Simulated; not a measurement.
# A low-energy model for Li2CrCl4 (C2/m): bands, U and J

Wanted: the parameters of a Hubbard-Kanamori model for Li2CrCl4 (C2/m).

Program: an electronic-structure code. Level of theory: non-magnetic LDA, then constrained RPA, plane waves, PAW. Results are calculated unless marked as measured.

### 1. The starting structure

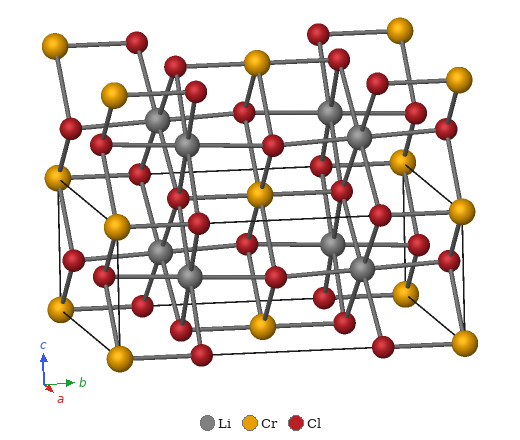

The starting structure, seen slightly off an axis (lithium grey, chromium orange, chlorine red). 1×1×2 cells are drawn. This picture shows the conventional cell, with its axes. Some periodic images of atoms are drawn too.

The cell and positions are those that the Materials Project relaxed with its own functionals (PBE, PBE+U or r2SCAN), kept fixed. The program's search for lower electronic states was switched off, so nothing shows that the state found is the lowest. The default PAW set here is soft_2. Its files were made with PBE.

### 2. LDA bands and orbital weights

This step: DFT, LDA, plane waves, PAW.

The input, input.yaml:

```yaml
crystal:
  lattice:
    - [2.60967489, 5.077206, 2.68400649]
    - [2.60967489, -5.077206, 2.68400649]
    - [2.45785546, 0.0, -2.89516586]
  atoms:
    - { symbol: Li, position: [0.0, 0.5, 0.5] }
    - { symbol: Li, position: [0.5, 0.0, 0.5] }
    - { symbol: Cr, position: [0.0, 0.0, 0.0] }
    - { symbol: Cl, position: [0.241772, 0.241772, 0.464263] }
    - { symbol: Cl, position: [0.236769, 0.763231, 0.0] }
    - { symbol: Cl, position: [0.758228, 0.758228, 0.535737] }
    - { symbol: Cl, position: [0.763231, 0.236769, 0.0] }
kpoints:
  mp_grid: { grid: [4, 4, 6] }
  band_path:
    path:
      - [[0.0, 0.0, 0.0], [-0.5, 0.5, 0.0], [-0.5, 0.5, 0.5], [0.0, 0.0, 0.5], [0.0, 0.0, 0.0]]
      - [[-0.5, 0.0, 0.5], [0.0, 0.0, 0.0], [-0.5, 0.0, 0.0]]
    npoints: 10
hamiltonian:
  xc: lda
scf:
  occupations: { method: gaussian, width: 0.08 }
  n_extra_bands: 19
  max_iter: 150
  lower_state_search: "off"
output:
  eigenvalues: true
  fatbands: true
  write_density: true
  write_potential: true
  elf: true
  volumetric_format: npy
```

On the command line:

```console
dft run input.yaml --threads 4 --pin off --max-ram 9216MiB --backend cpu --events-out ev --progress --plain --runs-dir out
```

Numbers of over 12 decimals in the logs are rounded to 6 here.

The log of the run:

```text
scf.n_extra_bands = 19 over 24 filled bands (N_el = 48.0): the run solves 43 bands
Engine: dft, aarch64-unknown-linux-gnu
Pseudopotentials: kind: paw
Pseudopotential: Li, paw, valence charge 3, recommended cutoff 420 eV (normal), Li.paw
Pseudopotential: Cr, paw, valence charge 14, recommended cutoff 420 eV (normal), Cr.paw
Pseudopotential: Cl, paw, valence charge 7, recommended cutoff 420 eV (normal), Cl.paw
Functional definition: SPW92
  exchange = slater_x
  correlation = pw_c
Crystal: 7 atoms, lattice volume = 143.709 Å³
Basis set: ecut = 420 eV, 2801 PW (Γ)
Bands: 43, of which v1, the nominal top of the filled ones, is band 24 counted from 1 (23 counted from 0)
Symmetry: 4 space group operations
Space group: C2/m (ITA 12), of the structure as read, at distance tolerance 5.2e-5 Å
k-points: 34 of 96
Non-local potential: Li, projectors of the file, l = 0: 3, l = 1: 2, l = 2: 1
Non-local potential: Cr, projectors of the file, l = 0: 3, l = 1: 2, l = 2: 3, l = 3: 1
Non-local potential: Cl, projectors of the file, l = 0: 2, l = 1: 2, l = 2: 2
PAW form: soft (Blöchl's): semilocal exchange-correlation on the pseudo side does not see the compensation charge
PAW frozen core: Cr, regenerated for the run's functional, and the local potential with it (the file was generated under x = pbe(κ = 0.804, μ = 0.219515), c = pbe(β = 0.066725))
PAW frozen core: Cl, regenerated for the run's functional, and the local potential with it (the file was generated under x = pbe(κ = 0.804, μ = 0.219515), c = pbe(β = 0.066725))
PAW one-centre angular grid: Li, 110 points (default); XC on 64 Gauss nodes
PAW one-centre angular grid: Cr, 590 points (default); XC on 64 Gauss nodes
PAW one-centre angular grid: Cl, 110 points (default); XC on 64 Gauss nodes
Initial density: superposition of atomic densities (neutral atoms: chi_scale 0, normalization atom), corrected by the library's trained network
Initial wavefunctions: pseudopotential atomic-orbital guess
Functional: x = slater, c = lda
SCF iter   1: F=—  HF=-7910.021829 eV  |F-HF|=—  |Δ(HF+E_count)|=         —  Δρ=1.02e-2  dr2=8.84e-2  ethr=1.77e-3  ⟨swp⟩=5.5  Hψ=6266  notcnv=0  defer=225
preconditioner: auto → LDOS  [metal: Δε(μ)=0.004 eV  Ē_g=12.546 eV  σ=0.080 eV  W_gap=0.03  n_scr=32 (ndim 8)  ℏωp=18.6 eV  f_vac=0.046  D(μ)=20.38/eV (n_scr^D=304)  β→1.0]
SCF iter   2: F=—  HF=-7910.057561 eV  |F-HF|=—  |Δ(HF+E_count)|=   3.57e-2  Δρ=2.84e-2  dr2=4.03e-1  ethr=1.84e-4  ⟨swp⟩=2.0  Hψ=2802  notcnv=0  defer=389  recentre
SCF iter   3: F=—  HF=-7910.010302 eV  |F-HF|=—  |Δ(HF+E_count)|=   4.73e-2  Δρ=1.39e-2  dr2=1.12e-1  ethr=1.84e-4  ⟨swp⟩=2.0  Hψ=2132  notcnv=0  defer=389
SCF iter   4: F=—  HF=-7909.993958 eV  |F-HF|=—  |Δ(HF+E_count)|=   1.63e-2  Δρ=6.94e-3  dr2=2.67e-2  ethr=1.84e-4  ⟨swp⟩=1.6  Hψ=1191  notcnv=0  defer=383
SCF iter   5: F=—  HF=-7909.990417 eV  |F-HF|=—  |Δ(HF+E_count)|=   3.54e-3  Δρ=1.30e-3  dr2=3.06e-3  ethr=5.57e-5  ⟨swp⟩=1.0  Hψ=1165  notcnv=0  defer=382
SCF iter   6: F=—  HF=-7909.990429 eV  |F-HF|=—  |Δ(HF+E_count)|=   1.21e-5  Δρ=1.44e-3  dr2=2.60e-3  ethr=6.38e-6  ⟨swp⟩=1.0  Hψ=1130  notcnv=0  defer=382
SCF iter   7: F=—  HF=-7909.990343 eV  |F-HF|=—  |Δ(HF+E_count)|=   8.62e-5  Δρ=1.09e-3  dr2=2.25e-3  ethr=5.41e-6  ⟨swp⟩=1.0  Hψ=1070  notcnv=0  defer=382
SCF iter   8: F=—  HF=-7909.990269 eV  |F-HF|=—  |Δ(HF+E_count)|=   7.42e-5  Δρ=9.03e-4  dr2=1.62e-3  ethr=4.69e-6  ⟨swp⟩=1.0  Hψ=1070  notcnv=0  defer=382
SCF iter   9: F=—  HF=-7909.990109 eV  |F-HF|=—  |Δ(HF+E_count)|=   1.60e-4  Δρ=5.06e-4  dr2=5.28e-4  ethr=3.37e-6  ⟨swp⟩=1.7  Hψ=1121  notcnv=0  defer=380
SCF iter  10: F=—  HF=-7909.990048 eV  |F-HF|=—  |Δ(HF+E_count)|=   6.09e-5  Δρ=2.51e-4  dr2=1.18e-4  ethr=1.10e-6  ⟨swp⟩=1.9  Hψ=1236  notcnv=0  defer=376
SCF iter  11: F=—  HF=-7909.990040 eV  |F-HF|=—  |Δ(HF+E_count)|=   8.37e-6  Δρ=9.56e-5  dr2=2.39e-5  ethr=2.47e-7  ⟨swp⟩=1.9  Hψ=1200  notcnv=0  defer=373
SCF iter  12: F=—  HF=-7909.990033 eV  |F-HF|=—  |Δ(HF+E_count)|=   6.79e-6  Δρ=3.37e-5  dr2=3.00e-6  ethr=4.99e-8  ⟨swp⟩=2.0  Hψ=1159  notcnv=0  defer=373
SCF iter  13: F=—  HF=-7909.990034 eV  |F-HF|=—  |Δ(HF+E_count)|=   1.33e-6  Δρ=1.75e-4  dr2=1.66e-5  ethr=6.26e-9  ⟨swp⟩=2.1  Hψ=1519  notcnv=0  defer=373  recentre
SCF iter  14: F=—  HF=-7909.990032 eV  |F-HF|=—  |Δ(HF+E_count)|=   2.16e-6  Δρ=2.86e-5  dr2=4.72e-7  ethr=6.26e-9  ⟨swp⟩=1.1  Hψ=1072  notcnv=0  defer=373
SCF iter  15: F=-7909.990032 eV  HF=-7909.990032 eV  |F-HF|=4.77e-8  |Δ(HF+E_count)|=   3.79e-8  Δρ=1.05e-5  dr2=7.06e-8  ethr=2.08e-10  ⟨swp⟩=8.1  Hψ=6218  notcnv=0
SCF 1 converged in 15 iterations: F = -7909.990032 eV  dr2 = 7.06e-8
  greatest PAW one-centre occupation: 1.000 electrons in one spin orbital (limit 2), on the Cr atom at site 2 (counted from 0), in its partial waves of l = 0
NSCF: frozen V_eff on 62 k-points
SCF converged after 15 iterations
Free energy (F): -7909.990032 eV
Harris-Foulkes:  -7909.990032 eV  (|F-HF|=4.77e-8)
Internal energy: -7909.920846 eV  (E = F + TS)
E sigma→0 (E₀):  -7909.955439 eV
Entropy (-TS):   -0.069186 eV (-9.884 meV/atom)
Fermi energy:    4.851404 eV
--- Per-component energies (eV) ---
  E_band       = -591.993609
  E_kinetic    = 1024.503753
  E_local      = -3857.720235  (includes V_loc(G=0)·N_el)
  E_nonlocal   = 141.307191
  E_hartree    = 1521.004043
  E_xc         = -578.485380
  E_vxc        = -684.740414  (∫ρ·V_xc dr)
  E_paw        = -3680.142784  (= ΣΔE_a)
  E_vpaw       = -257.358942  (= ΣTr[D̂ρ^β])
  E_aug_tail   = 0.000756  (compensation charges beyond the density's cutoff)
  E_ewald      = -2481.515281
  E_core_change = 1.127092  (= ΣΔE_core)
  E_smearing   = -0.069186  (= −TS)
  E_closure    = -0.000000  (closes the sum)
  Σ components = -7909.990032   (vs F -7909.990032, Δ=0.00e0)
--- Band table (eV; the first three rows and the last of 34) ---
  k-point 0: bands = [... 20 lower, 1.4119, 1.5518, 4.3647, 4.8367, 4.8968, 5.1464, 6.2315, 7.3303, ... 15 higher]
  k-point 1: bands = [... 20 lower, 1.2910, 1.4718, 4.5997, 4.8326, 4.8651, 5.1109, 6.1428, 7.9070, ... 15 higher]
  k-point 2: bands = [... 20 lower, 0.8751, 1.3006, 4.7756, 4.8393, 4.8739, 5.2793, 5.9683, 8.9407, ... 15 higher]
  k-point 33: bands = [... 20 lower, 0.8970, 1.3831, 4.6098, 4.6664, 4.9061, 5.4567, 6.2720, 8.1440, ... 15 higher]
```

The job ended after 9.3 s (4 threads of Arm Neoverse V2, shared host; peak memory 0.56 GiB; 36 s of CPU time).

Reading the cycles: dr2 is the Hartree energy of the density residual (eV), the measure of convergence; HF is the Harris–Foulkes estimate of the energy, which meets the free energy F at convergence.

Electronic bands along the path, in eV, zero at the Fermi level:

| point | band 21 | band 22 | band 23 | band 24 | band 25 | band 26 | band 27 | band 28 |
| --- | --- | --- | --- | --- | --- | --- | --- | --- |
| Γ | -3.44 | -3.30 | -0.49 | -0.01 | 0.05 | 0.29 | 1.38 | 2.48 |
| Y | -3.68 | -3.63 | -0.46 | 0.03 | 0.15 | 0.22 | 0.97 | 4.31 |
| M | -3.95 | -3.47 | -0.24 | -0.18 | 0.05 | 0.61 | 1.42 | 3.29 |
| A | -4.23 | -3.64 | -0.11 | 0.04 | 0.05 | 0.55 | 1.07 | 4.44 |
| Γ | -3.44 | -3.30 | -0.49 | -0.01 | 0.05 | 0.29 | 1.38 | 2.48 |
| jump to L2 | -3.94 | -3.94 | -0.16 | -0.09 | 0.05 | 0.51 | 1.23 | 4.60 |
| Γ | -3.44 | -3.30 | -0.49 | -0.01 | 0.05 | 0.29 | 1.38 | 2.48 |
| V2 | -3.52 | -3.47 | -0.43 | 0.01 | 0.05 | 0.31 | 1.26 | 3.61 |

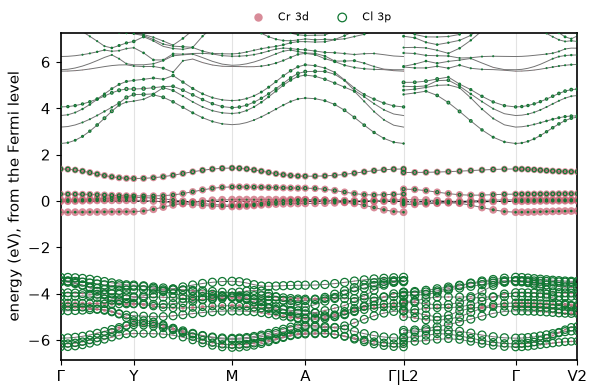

Electronic bands along the path; dots are coloured as in the legend, and their area grows with the weight.

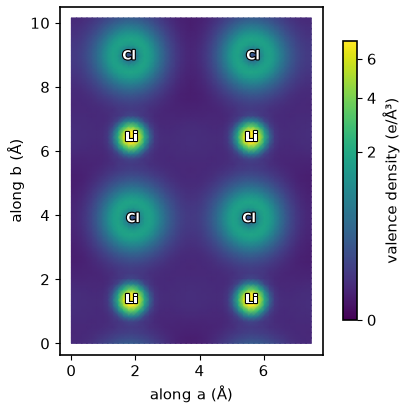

Valence density in the ab plane of the conventional cell at fractional z = 0.500, with atoms of Li and Cl within 0.2 Å of it. It is the smooth field of the valence electrons, not physical close to the nuclei. The map starts off the cell's origin, so that atoms lie inside it. The colour scale is stretched toward low values.

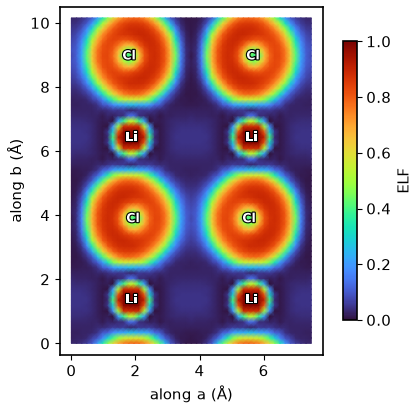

ELF in the ab plane of the conventional cell at fractional z = 0.500, with atoms of Li and Cl within 0.2 Å of it. It is the smooth field of the valence electrons, not physical close to the nuclei. The map starts off the cell's origin, so that atoms lie inside it.

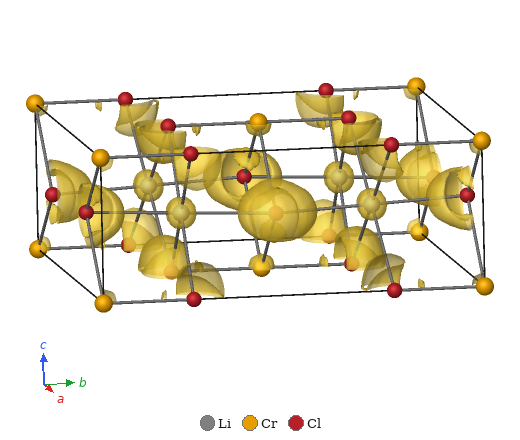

Surface of ELF = 0.85.

### 3. Constrained RPA: Cr t2g, bands v2 to c1, 2×2×4 mesh, medium accuracy

Constrained RPA screens the interaction with every transition except those inside the target bands, which a later many-body model would treat itself.

This step: constrained RPA on LDA, plane waves, PAW.

input.yaml, the sections that differ from step 2:

```yaml
kpoints:
  mp_grid: { grid: [4, 4, 6] }
output:
  crpa:
    kmesh: [2, 2, 4]
    target_bands: [v2, c1]
    projections: [{ species: Cr, l: d, shell: 3, orbitals: [dxz, dyz, dxy] }]
  local_orbitals:
    kmesh: [4, 4, 8]
    orbitals: [{ species: Cr, l: d, shell: 3, orbitals: [dxz, dyz, dxy] }]
    window: { bands: [v2, c1] }
    seedname: lo
# crystal, hamiltonian, scf: as in step 2
```

The log of the run:

```text
[...]
Crystal: 7 atoms, lattice volume = 143.709 Å³
Basis set: ecut = 420 eV, 2801 PW (Γ)
Bands: 43, of which v1, the nominal top of the filled ones, is band 24 counted from 1 (23 counted from 0)
Symmetry: 4 space group operations
[...]
k-points: 34 of 96
[...]
SCF iter   1: F=—  HF=-7910.021832 eV  |F-HF|=—  |Δ(HF+E_count)|=         —  Δρ=1.02e-2  dr2=8.84e-2  ethr=1.77e-3  ⟨swp⟩=5.5  Hψ=6266  notcnv=0  defer=225
[...]
SCF iter  15: F=-7909.990032 eV  HF=-7909.990032 eV  |F-HF|=4.79e-8  |Δ(HF+E_count)|=   3.77e-8  Δρ=1.06e-5  dr2=7.10e-8  ethr=2.08e-10  ⟨swp⟩=8.1  Hψ=6217  notcnv=0
SCF 1 converged in 15 iterations: F = -7909.990032 eV  dr2 = 7.10e-8
[...]
NSCF: frozen V_eff on 46 k-points
[...]
cRPA screening: q 1/16
cRPA screening: q 2/16
cRPA screening: q 4/16 (q-point 3)
cRPA screening: q 5/16
cRPA screening: q 7/16 (q-point 6)
cRPA screening: q 11/16 (q-point 7)
cRPA screening: q 13/16
cRPA screening: q 14/16
cRPA screening: q 16/16 (q-point 15)
SCF converged after 15 iterations
Free energy (F): -7909.990032 eV
[...]
Internal energy: -7909.920846 eV  (E = F + TS)
E sigma→0 (E₀):  -7909.955439 eV
Entropy (-TS):   -0.069186 eV (-9.884 meV/atom)
Fermi energy:    4.851404 eV
[...]
--- Band table (eV; the first three rows and the last of 34) ---
  k-point 0: bands = [... 20 lower, 1.4119, 1.5518, 4.3647, 4.8367, 4.8968, 5.1464, 6.2315, 7.3303, ... 15 higher]
  k-point 1: bands = [... 20 lower, 1.2910, 1.4718, 4.5997, 4.8326, 4.8651, 5.1109, 6.1428, 7.9070, ... 15 higher]
  k-point 2: bands = [... 20 lower, 0.8751, 1.3006, 4.7756, 4.8393, 4.8739, 5.2793, 5.9683, 8.9407, ... 15 higher]
  k-point 33: bands = [... 20 lower, 0.8970, 1.3831, 4.6098, 4.6664, 4.9061, 5.4567, 6.2720, 8.1440, ... 15 higher]
--- cRPA (band scheme, projected local orbitals): target bands 23..25 (1-based), 3 Wannier function(s), 2×2×4 mesh, 50 bands' worth read of 55 solved, ecut_chi 136.0 eV, v(q+G=0) probe_charge, pair densities all_electron ---
  χ-basis size per q: N_G = 510..530
  window electrons = 4.0000, filled by tetrahedron_uncorrected; constrained ε̄⁻¹(q = 0, 0) head = 0.114280; min gauge Gram eig = 0.7843
  Kanamori averages over each shell's own Wannier functions (sites counted from 0, functions from 1):
    Site 2, 3D, 3 of 5 d orbitals (Wannier functions 1, 2, 3; wannier90's mr 2, 3, 5):
      screened: U = 2.4318 eV, U' = 1.5369 eV, J = 0.3876 eV
      screened, to within: U = 2.0e-3 eV, U' = 2.0e-3 eV, J = 6.4e-4 eV
      bare: V = 17.1322 eV, V' = 15.8754 eV, J = 0.6068 eV
  Hermiticity witness max|P − P†| over intra, direct and exchange elements: 3.55e-15 eV (screened), 9.98e-26 eV (bare)
  Reality witness max|Im| over intra, direct and exchange elements: 6.07e-18 eV (screened), 1.39e-17 eV (bare)
```

Elapsed: 82 s, on 4 threads; peak memory 0.66 GiB; 5.2 min of CPU time.

Numbers from this step:

```
U                                                 : 2.432 eV
U prime (inter-orbital)                           : 1.537 eV
J                                                 : 0.3876 eV
bare V                                            : 17.13 eV
bare J                                            : 0.6068 eV
stated bound on U                                 : 0.001941 eV
U over bare V                                     : 0.1419
electrons in the window                           : 4.000
head of the constrained inverse dielectric matrix : 0.1143
least eigenvalue of the projection's overlap      : 0.7843
target functions                                  : 3
bands in the sums                                 : 50
r.m.s. miss of the model bands                    : 4.26e-4 eV
width of the target bands                         : 0.6394 eV
weight of the projected orbitals in the window    : 0.9155
```

On the Cr t2g shell, screening brings the on-site interaction from 17.1 eV down to U = 2.43 eV.

Kanamori averages over each shell's functions. Crpa shells, by row:

| site | element | shell | orbitals | U (eV) | U' (eV) | J (eV) | bare V (eV) | bare V' (eV) | bare J (eV) | bound on U (eV) |
| --- | --- | --- | --- | --- | --- | --- | --- | --- | --- | --- |
| 3 | Cr | 3D | 3 | 2.432 | 1.537 | 0.3876 | 17.13 | 15.88 | 0.6068 | 0.001941 |

Density-density elements U_iijj, eV. U matrix, by row:

| orbital | Cr3 dxz | Cr3 dyz | Cr3 dxy |
| --- | --- | --- | --- |
| Cr3 dxz | 2.035 | 1.423 | 1.494 |
| Cr3 dyz | 1.423 | 2.538 | 1.693 |
| Cr3 dxy | 1.494 | 1.693 | 2.722 |

Exchange elements U_ijji, eV. J matrix, by row:

| orbital | Cr3 dxz | Cr3 dyz | Cr3 dxy |
| --- | --- | --- | --- |
| Cr3 dxz | - | 0.361 | 0.366 |
| Cr3 dyz | 0.361 | - | 0.436 |
| Cr3 dxy | 0.366 | 0.436 | - |

Projected local orbitals of the target window. The electronic bands at the labelled points (eV, zero at the Fermi level; # counts the bands kept):

| point | #1 | #2 | #3 |
| --- | --- | --- | --- |
| Γ | -0.49 | -0.01 | 0.05 |
| Y | -0.46 | 0.03 | 0.15 |
| M | -0.24 | -0.18 | 0.05 |
| A | -0.11 | 0.04 | 0.05 |
| Γ | -0.49 | -0.01 | 0.05 |
| jump to L2 | -0.16 | -0.09 | 0.05 |
| Γ | -0.49 | -0.01 | 0.05 |
| V2 | -0.43 | 0.01 | 0.05 |

The same for Kohn-Sham, solved directly:

| point | #1 | #2 | #3 |
| --- | --- | --- | --- |
| Γ | -0.49 | -0.01 | 0.05 |
| Y | -0.46 | 0.03 | 0.15 |
| M | -0.24 | -0.18 | 0.05 |
| A | -0.11 | 0.04 | 0.05 |
| Γ | -0.49 | -0.01 | 0.05 |
| L2 | -0.16 | -0.09 | 0.05 |
| Γ | -0.49 | -0.01 | 0.05 |
| V2 | -0.43 | 0.01 | 0.05 |

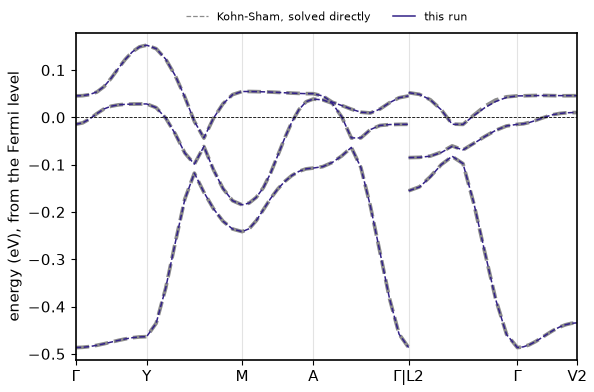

Electronic bands along the path; dashed: Kohn-Sham, solved directly.

Onsite levels, by row:

| orbital | level less Fermi level (eV) |
| --- | --- |
| Cr3 dxz | -0.1382 |
| Cr3 dyz | -0.0525 |
| Cr3 dxy | -0.0309 |

Largest distinct elements between sites. Hoppings, by row:

| from | to | cell | distance (Å) | t (eV) |
| --- | --- | --- | --- | --- |
| Cr3 dxz | Cr3 dxz | 0 0 -1 | 3.798 | -0.1204 |
| Cr3 dyz | Cr3 dyz | 0 0 -1 | 3.798 | 0.0501 |
| Cr3 dxy | Cr3 dxy | 0 0 -1 | 3.798 | 0.0312 |
| Cr3 dxz | Cr3 dxz | 0 0 2 | 7.596 | -0.0306 |
| Cr3 dxy | Cr3 dxy | 0 -1 -1 | 7.177 | -0.0226 |
| Cr3 dyz | Cr3 dyz | -1 0 1 | 7.545 | -0.0114 |
| Cr3 dyz | Cr3 dxy | 0 0 1 | 3.798 | 0.011 |
| Cr3 dyz | Cr3 dxy | 1 0 0 | 6.308 | -0.0092 |
| Cr3 dxz | Cr3 dxz | 1 1 0 | 7.487 | -0.0084 |
| Cr3 dyz | Cr3 dyz | 1 0 0 | 6.308 | 0.0075 |
| Cr3 dxz | Cr3 dxz | 0 0 3 | 11.39 | -0.0058 |
| Cr3 dxz | Cr3 dxz | 1 1 1 | 8.066 | -0.0056 |

(Continued in part 2 of 3.)

[Paths, hosts, dates, memory and timing lines, banners, echoed tables and standing remarks are left out of the program output.]

[Logs are printed without paths, hosts, clocks, repeated set-up lines and the standing remarks that a program may print on its own settings, such as how far it seeks lower states.]

[Runs of the session that timed out or met a known fault of the program may be left out.]

[Hosts, paths, dates, database ids (printed as entryN), source tags and the programs' standing remarks are cut or masked in the printed files.]
